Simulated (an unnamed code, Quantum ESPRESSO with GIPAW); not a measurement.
# ¹⁷O MAS NMR of SiO₂ at two fields

SiO₂, orthorhombic, space group Fddd (No. 70). GIPAW with PBEsol, as programmed for Quantum ESPRESSO, gave the shielding tensors, after the atoms had been relaxed in the given cell. The field gradients at the nuclei come from a PBEsol calculation by the unnamed code on the same atoms. ¹⁷O has spin 5/2. Drawn is its central transition under fast spinning, to second order in the quadrupolar coupling, with 2.8 ppm of broadening; dotted lines mark the isotropic shifts.

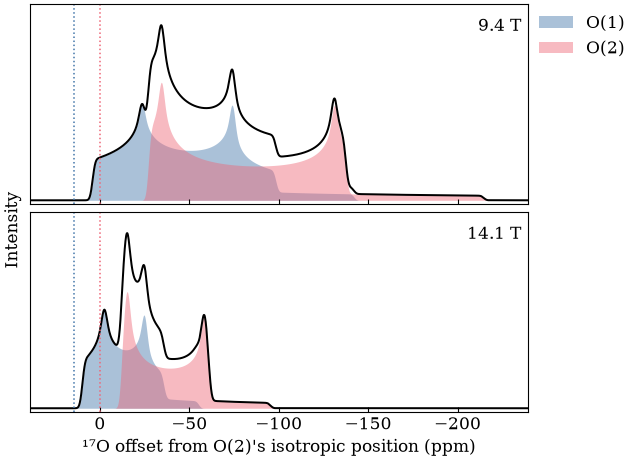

```
site                       neighbours  atoms in the computed cell  offset (ppm)  C_Q (MHz)     η
O(1)  the bridge Si–O–Si (angle 135°)                           4          14.4       5.50  0.31
O(2)  the bridge Si–O–Si (angle 180°)                           4           0.0       6.49  0.06
```

Each site gives one such line: its steps and horns come from crystallites in all orientations, not from several sites. In silica, couplings of ¹⁷O computed this way come out about a tenth above measured ones. The second-order effect pulls the line to the right of its isotropic position, the centre of gravity of O(2) by 85.9 ppm at 9.4 T and by 38.2 ppm at 14.1 T. In ppm it falls with the square of the field, so the line also narrows by the same factor, 2.2. SiO₂ normally takes another structure (P3₁21).

Measured cost of this study's runs, whether or not they are used above (PBEsol, SiO2, 12 atoms, k-mesh 4×4×4), on shared hosts:

| program | run | cutoff | hardware | wall time |
| --- | --- | --- | --- | --- |
| unnamed code | SCF and fields at the nuclei | 420 eV | 4 threads of Arm Neoverse V1 | 2.2 s |

Each time is that of one step. Some steps read the files of earlier runs, which need not all be listed here.

[This study's Quantum ESPRESSO runs used a patched development version (8.0dev).]
